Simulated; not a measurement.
## Run report: TaW$_{23}$N$_{32}$, single-point calculation (part 1 of 3)

System: TaW$_{23}$N$_{32}$ (defect cell, 56 atoms in the cell).
Method: DFT PBE, scalar-relativistic, plane waves, PAW, spin-polarised.

The structure derives from an entry of the Crystallography Open Database.

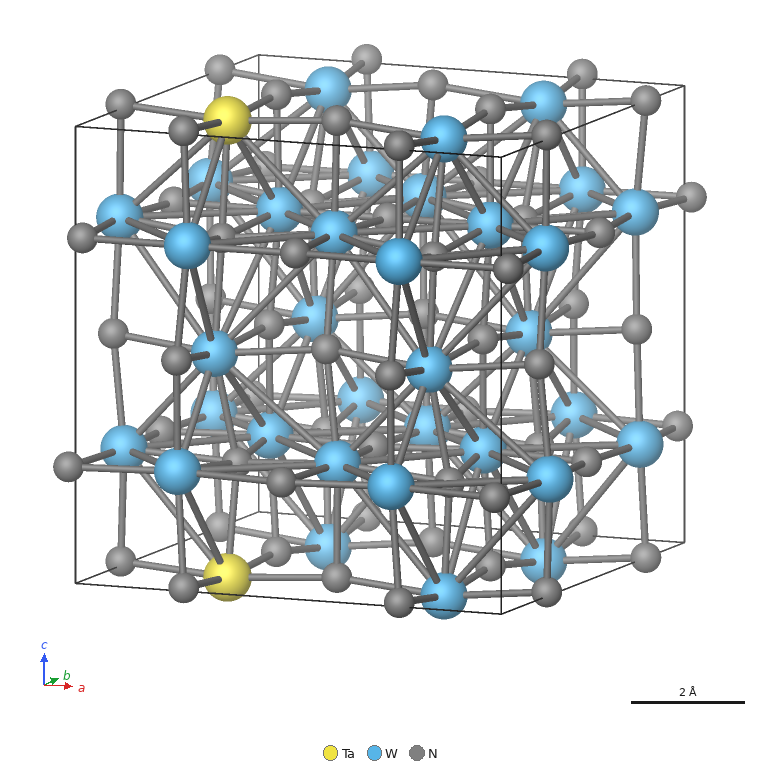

*The structure (ball-and-stick view of the cell of the calculation, seen slightly off an axis). An atom can appear more than once, as a periodic image.*

**Input file**
```yaml
crystal:
  lattice:
    - [8.244, 0.0, 0.0]
    - [0.0, 8.244, 0.0]
    - [0.0, 0.0, 8.244]
  atoms:
    - { symbol: Ta, position: [0.2491452977, 0.250649075, -0.0092220388], spin: 0.2 }
    - { symbol: W, position: [0.2274137169, 0.2301539998, 0.482819301] }
    - { symbol: W, position: [0.2702992688, 0.7512613917, -0.0196246899] }
    - { symbol: W, position: [0.2482195718, 0.7310870589, 0.4813004059] }
    - { symbol: W, position: [0.7501591849, 0.2676997089, -0.0187122399] }
    - { symbol: W, position: [0.7286151629, 0.2364346442, 0.4809058894] }
    - { symbol: W, position: [0.769744557, 0.7664484229, -0.0195449924] }
    - { symbol: W, position: [0.7484569708, 0.7362266356, 0.4821361268] }
    - { symbol: W, position: [0.011968969, 0.2369517018, 0.2592182555] }
    - { symbol: W, position: [-0.0106010047, 0.2660912207, 0.7591665394] }
    - { symbol: W, position: [0.0083670237, 0.7370211684, 0.2570619977] }
    - { symbol: W, position: [-0.0146189183, 0.7656092385, 0.7590875912] }
    - { symbol: W, position: [0.5133098689, 0.2372532445, 0.2590574096] }
    - { symbol: W, position: [0.492710276, 0.2663955675, 0.7573074937] }
    - { symbol: W, position: [0.5093038066, 0.7375010341, 0.2578711195] }
    - { symbol: W, position: [0.486920791, 0.7646412891, 0.7595685644] }
    - { symbol: W, position: [0.2328538692, 0.0160943018, 0.2582842617] }
    - { symbol: W, position: [0.2673220801, -0.0099340951, 0.7585932968] }
    - { symbol: W, position: [0.2347157262, 0.5161601524, 0.2593414067] }
    - { symbol: W, position: [0.2672615081, 0.4918106704, 0.7574473663] }
    - { symbol: W, position: [0.7330757554, 0.0184744071, 0.2586079456] }
    - { symbol: W, position: [0.7667561848, -0.0159246011, 0.7588144442] }
    - { symbol: W, position: [0.7346843226, 0.5176783739, 0.2601006943] }
    - { symbol: W, position: [0.7653054593, 0.4846789162, 0.7597563173] }
    - { symbol: "N", position: [0.2640939364, 0.2677210058, 0.2406647906], spin: 0.2 }
    - { symbol: "N", position: [0.2402860574, 0.2402897418, 0.734739552], spin: 0.2 }
    - { symbol: "N", position: [0.2586354558, 0.7677794549, 0.2300623628] }
    - { symbol: "N", position: [0.2344887887, 0.741081151, 0.7296109241] }
    - { symbol: "N", position: [0.7630779171, 0.267873815, 0.2302383626] }
    - { symbol: "N", position: [0.7412071953, 0.2331908388, 0.7287801855] }
    - { symbol: "N", position: [0.7586743745, 0.7688848408, 0.2288627197] }
    - { symbol: "N", position: [0.7359268276, 0.7344927444, 0.729987615] }
    - { symbol: "N", position: [0.2548635568, -0.0022586308, 0.007731844], spin: 0.2 }
    - { symbol: "N", position: [0.2431926634, -0.0140032826, 0.5066183587] }
    - { symbol: "N", position: [0.2542280668, 0.505770207, 0.0073902635], spin: 0.2 }
    - { symbol: "N", position: [0.2457197572, 0.4858643499, 0.5071553891] }
    - { symbol: "N", position: [0.7552779767, 0.0113287743, 0.0069672055] }
    - { symbol: "N", position: [0.743532217, -0.0096150573, 0.5069667674] }
    - { symbol: "N", position: [0.7541104577, 0.5126074618, 0.0085197454] }
    - { symbol: "N", position: [0.7459462281, 0.4900556437, 0.5082672421] }
    - { symbol: "N", position: [-0.0029841703, 0.2546253355, 0.008475934], spin: 0.2 }
    - { symbol: "N", position: [-0.0154875931, 0.2429056021, 0.5080974394] }
    - { symbol: "N", position: [0.0144267608, 0.7556048347, 0.0065506097] }
    - { symbol: "N", position: [-0.0018407185, 0.7435576676, 0.5067635419] }
    - { symbol: "N", position: [0.5044241088, 0.2544752748, 0.0069754865], spin: 0.2 }
    - { symbol: "N", position: [0.4841782607, 0.2440767955, 0.5073586084] }
    - { symbol: "N", position: [0.5149230345, 0.7549761061, 0.0071279914] }
    - { symbol: "N", position: [0.4973125636, 0.7450964731, 0.5071088374] }
    - { symbol: "N", position: [-0.012101056, -0.0098144265, 0.2557252011] }
    - { symbol: "N", position: [0.01172297, 0.0105709249, 0.7551413346] }
    - { symbol: "N", position: [-0.010584835, 0.4904648641, 0.2557702956] }
    - { symbol: "N", position: [0.0113151621, 0.5106301534, 0.7555311842] }
    - { symbol: "N", position: [0.4881632464, -0.0090961791, 0.2556231132] }
    - { symbol: "N", position: [0.5116880794, 0.0105533832, 0.7555206539] }
    - { symbol: "N", position: [0.4897664646, 0.4912250301, 0.255505383] }
    - { symbol: "N", position: [0.5127385572, 0.5121661625, 0.7538313649] }
magnetization:
  spin_polarized: true
basis:
  ecutwfc: 420
  fft_grid_basis: typed
kpoints:
  mp_grid: { grid: [2, 2, 2] }
hamiltonian:
  xc: pbe
  pseudopotentials: { kind: paw }
scf:
  occupations: { method: gaussian, width: 0.05 }
output:
  forces: true
  stress: false
  eigenvalues: true
  bader: true
  write_density: true
  volumetric_format: npy
  populations: true
```

Launched with:
```bash
dft run input.yaml --threads 8 --pin off --max-ram 16384MiB --backend cpu --events-out ev --progress --plain --runs-dir out
```

**The program's output**
```
Engine: dft, aarch64-unknown-linux-gnu
Pseudopotentials: kind: paw
Pseudopotential: Ta, paw, valence charge 13, recommended cutoff 420 eV (normal), Ta.paw
Pseudopotential: W, paw, valence charge 14, recommended cutoff 420 eV (normal), W.paw
Pseudopotential: N, paw, valence charge 5, recommended cutoff 420 eV (normal), N.paw
Functional definition: PBE
  parameter kappa = 0.804
  parameter beta = 0.06672455060314922
  exchange = pbe_x(kappa = kappa, mu = beta*pi^2/3)
  correlation = pbe_c(beta = beta)
Crystal: 56 atoms, lattice volume = 560.291 Å³
Basis set: ecut = 420 eV, 11019 PW (Γ), exchange–correlation on 120×120×120 points (8 copies of the dense FFT grid, shifted against one another)
Bands: 305, of which v1, the nominal top of the filled ones, is band 248 counted from 1 (247 counted from 0)
Symmetry: 1 space group operations
Space group: P1 (ITA 1), of the structure as read, at distance tolerance 8.2e-5 Å
Magnetic group: BNS 1.1 (UNI 1), of the structure as read, at distance tolerance 8.2e-5 Å
k-points: 8
Non-local potential: Ta, projectors of the file, l = 0: 3, l = 1: 2, l = 2: 2, l = 3: 1
Non-local potential: W, projectors of the file, l = 0: 3, l = 1: 2, l = 2: 2, l = 3: 1
Non-local potential: N, projectors of the file, l = 0: 2, l = 1: 2, l = 2: 1
PAW form: soft (Blöchl's): semilocal exchange-correlation on the pseudo side does not see the compensation charge
PAW one-centre angular grid: Ta, 590 points (default); XC on 64 Gauss nodes
PAW one-centre angular grid: W, 590 points (default); XC on 64 Gauss nodes
PAW one-centre angular grid: N, 110 points (default); XC on 64 Gauss nodes
Initial density: superposition of atomic densities (chi_scale 0.1, normalization cell, long waves kept (reshape's long-wave potential 0.44 eV rms))
Starting moments: Σ|m| = 1.4 μB on 7 of 56 sites
Initial wavefunctions: pseudopotential atomic-orbital guess
Functional: x = pbe(κ = 0.804, μ = 0.2195149727645171), c = pbe(β = 0.06672455060314922)
SCF iter   1: F=—  HF=-261090.810918 eV  |F-HF|=—  |Δ(HF+E_count)|=         —  Δρ=8.98e-2 (↑8.75e-2 ↓8.98e-2)  dr2=2.30e2  dr2_m=1.19e-1  M=0.118 μB ∫|m|=0.184 μB  β_m=0.30  ethr=3.10e-3  ⟨swp⟩=6.4  Hψ=17899  notcnv=0  defer=375
Mixer restart at iter 1: flushing history
preconditioner: auto → Kerker (q_TF=auto, 2.673 Å⁻¹)  [metal: Δε(μ)=0.003 eV  Ē_g=11.037 eV  σ=0.050 eV  W_gap=0.04  n_scr=178 (ndim 8)  ℏωp=27.3 eV  f_vac=0.000  D(μ)=13.85/eV (n_scr^D=80)]
spin=Collinear: Kerker preconditioning applied to the charge; magnetization (m = ρ↑ − ρ↓) channel mixes plain (no charge-response kernel on spin).
SCF iter   2: F=—  HF=-261073.562387 eV  |F-HF|=—  |Δ(HF+E_count)|=    1.72e1  Δρ=4.84e-2 (↑4.60e-2 ↓4.84e-2)  dr2=8.21e1  dr2_m=6.08e-2  M=0.079 μB ∫|m|=0.152 μB  β_m=0.45  ethr=3.10e-3  ⟨swp⟩=3.0  Hψ=8211  notcnv=0  defer=803
SCF iter   3: F=—  HF=-261078.693518 eV  |F-HF|=—  |Δ(HF+E_count)|=    5.13e0  Δρ=1.83e-2 (↑1.71e-2 ↓1.83e-2)  dr2=2.01e1  dr2_m=9.09e-3  M=0.017 μB ∫|m|=0.078 μB  β_m=0.73  ethr=3.10e-3  ⟨swp⟩=3.3  Hψ=8245  notcnv=0  defer=815
SCF iter   4: F=—  HF=-261077.862043 eV  |F-HF|=—  |Δ(HF+E_count)|=   8.31e-1  Δρ=6.60e-3 (↑6.60e-3 ↓6.54e-3)  dr2=1.98e0  dr2_m=3.33e-5  M=0.000 μB ∫|m|=0.022 μB  β_m=0.84  ethr=3.10e-3  ⟨swp⟩=3.2  Hψ=7007  notcnv=0  defer=814
SCF iter   5: F=—  HF=-261078.049773 eV  |F-HF|=—  |Δ(HF+E_count)|=   1.88e-1  Δρ=3.36e-3 (↑3.30e-3 ↓3.36e-3)  dr2=3.96e-1  dr2_m=2.30e-5  M=-0.000 μB ∫|m|=0.007 μB  β_m=0.88  ethr=3.99e-4  ⟨swp⟩=3.6  Hψ=7573  notcnv=0  defer=804
SCF iter   6: F=—  HF=-261078.091977 eV  |F-HF|=—  |Δ(HF+E_count)|=   4.22e-2  Δρ=1.52e-3 (↑1.52e-3 ↓1.52e-3)  dr2=9.34e-2  dr2_m=2.68e-6  M=0.000 μB ∫|m|=0.003 μB  β_m=0.84  ethr=8.00e-5  ⟨swp⟩=2.4  Hψ=7600  notcnv=0  defer=794
SCF iter   7: F=—  HF=-261078.080047 eV  |F-HF|=—  |Δ(HF+E_count)|=   1.19e-2  Δρ=6.40e-4 (↑6.27e-4 ↓6.40e-4)  dr2=2.43e-2  dr2_m=2.15e-6  M=0.000 μB ∫|m|=0.002 μB  β_m=0.91  ethr=1.89e-5  ⟨swp⟩=2.0  Hψ=7226  notcnv=0  defer=794
SCF iter   8: F=—  HF=-261078.085741 eV  |F-HF|=—  |Δ(HF+E_count)|=   5.69e-3  Δρ=3.29e-4 (↑3.29e-4 ↓3.26e-4)  dr2=7.18e-3  dr2_m=1.78e-7  M=-0.000 μB ∫|m|=0.001 μB  β_m=0.96  ethr=4.92e-6  ⟨swp⟩=2.0  Hψ=7223  notcnv=0  defer=794
SCF iter   9: F=—  HF=-261078.085701 eV  |F-HF|=—  |Δ(HF+E_count)|=   3.95e-5  Δρ=2.12e-4 (↑2.12e-4 ↓2.11e-4)  dr2=1.63e-3  dr2_m=3.80e-8  M=-0.000 μB ∫|m|=0.000 μB  β_m=0.91  ethr=1.45e-6  ⟨swp⟩=2.0  Hψ=7424  notcnv=0  defer=796
SCF iter  10: F=—  HF=-261078.085739 eV  |F-HF|=—  |Δ(HF+E_count)|=   3.72e-5  Δρ=8.15e-5 (↑8.15e-5 ↓8.08e-5)  dr2=4.00e-4  dr2_m=5.70e-9  M=0.000 μB ∫|m|=0.000 μB  β_m=0.93  ethr=3.30e-7  ⟨swp⟩=2.0  Hψ=7290  notcnv=0  defer=796
SCF iter  11: F=—  HF=-261078.085849 eV  |F-HF|=—  |Δ(HF+E_count)|=   1.11e-4  Δρ=4.45e-5 (↑4.45e-5 ↓4.40e-5)  dr2=1.33e-4  dr2_m=1.06e-9  M=-0.000 μB ∫|m|=0.000 μB  β_m=0.96  ethr=8.07e-8  ⟨swp⟩=2.0  Hψ=7331  notcnv=0  defer=796
SCF iter  12: F=—  HF=-261078.085851 eV  |F-HF|=—  |Δ(HF+E_count)|=   2.08e-6  Δρ=3.20e-5 (↑3.19e-5 ↓3.20e-5)  dr2=3.91e-5  dr2_m=5.93e-10  M=-0.000 μB ∫|m|=0.000 μB  β_m=0.87  ethr=2.69e-8  ⟨swp⟩=2.0  Hψ=8472  notcnv=0  defer=796
SCF iter  13: F=—  HF=-261078.085822 eV  |F-HF|=—  |Δ(HF+E_count)|=   2.98e-5  Δρ=1.41e-5 (↑1.41e-5 ↓1.40e-5)  dr2=6.76e-6  dr2_m=9.91e-11  M=-0.000 μB ∫|m|=0.000 μB  β_m=0.91  ethr=7.91e-9  ⟨swp⟩=2.0  Hψ=8472  notcnv=0  defer=796
SCF iter  14: F=—  HF=-261078.085823 eV  |F-HF|=—  |Δ(HF+E_count)|=   1.23e-6  Δρ=5.91e-6 (↑5.91e-6 ↓5.90e-6)  dr2=1.12e-6  dr2_m=2.90e-11  M=0.000 μB ∫|m|=0.000 μB  β_m=0.94  ethr=1.37e-9  ⟨swp⟩=2.0  Hψ=7354  notcnv=0  defer=796
SCF iter  15: F=—  HF=-261078.085823 eV  |F-HF|=—  |Δ(HF+E_count)|=   1.20e-7  Δρ=3.48e-6 (↑3.48e-6 ↓3.48e-6)  dr2=4.30e-7  dr2_m=1.63e-12  M=0.000 μB ∫|m|=0.000 μB  β_m=0.86  ethr=2.26e-10  ⟨swp⟩=2.0  Hψ=8472  notcnv=0  defer=796
SCF iter  16: F=—  HF=-261078.085823 eV  |F-HF|=—  |Δ(HF+E_count)|=   1.43e-8  Δρ=1.50e-6 (↑1.50e-6 ↓1.50e-6)  dr2=5.89e-8  dr2_m=5.91e-13  M=0.000 μB ∫|m|=0.000 μB  β_m=0.93  ethr=8.69e-11  ⟨swp⟩=2.0  Hψ=7155  notcnv=0  defer=796
SCF iter  17: F=-261078.085823 eV  HF=-261078.085823 eV  |F-HF|=1.99e-8  |Δ(HF+E_count)|=   2.28e-8  Δρ=7.07e-7 (↑7.07e-7 ↓7.06e-7)  dr2=2.74e-8  dr2_m=4.42e-14  M=0.000 μB ∫|m|=0.000 μB  ethr=1.19e-11  ⟨swp⟩=12.5  Hψ=25932  notcnv=0
SCF 1 converged in 17 iterations: F = -261078.085823 eV  dr2 = 2.74e-8
  greatest PAW one-centre occupation: 1.000 electrons in one spin orbital (limit 2), on the W atom at site 10 (counted from 0), in its partial waves of l = 0
```

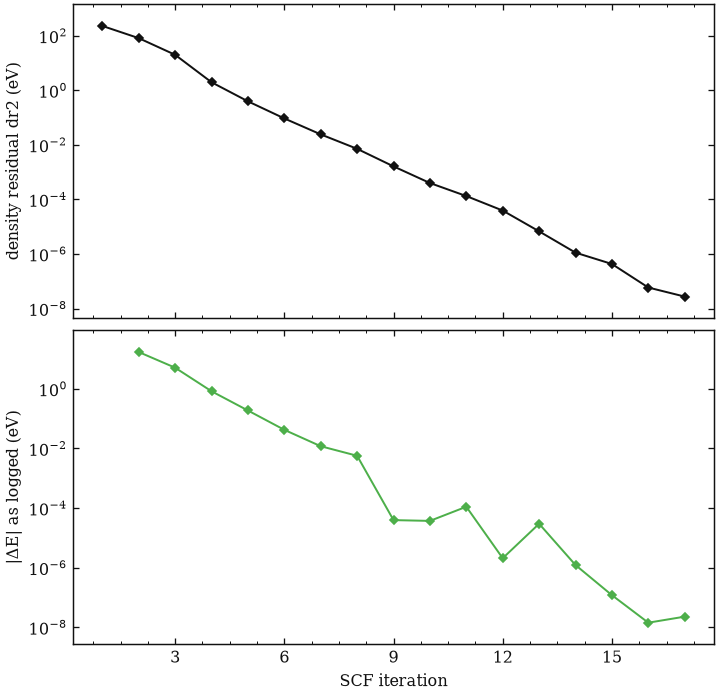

*Convergence of the self-consistent field: density residual dr2 and size of the energy change against the SCF iteration.*

The residual falls at every step.

Timing: the run behind this (56 atoms in its input) took 2.7 min of wall time on 8 threads of Arm Neoverse V2, with a peak memory of 6.4 GiB. The host was shared, and the program was a development build.
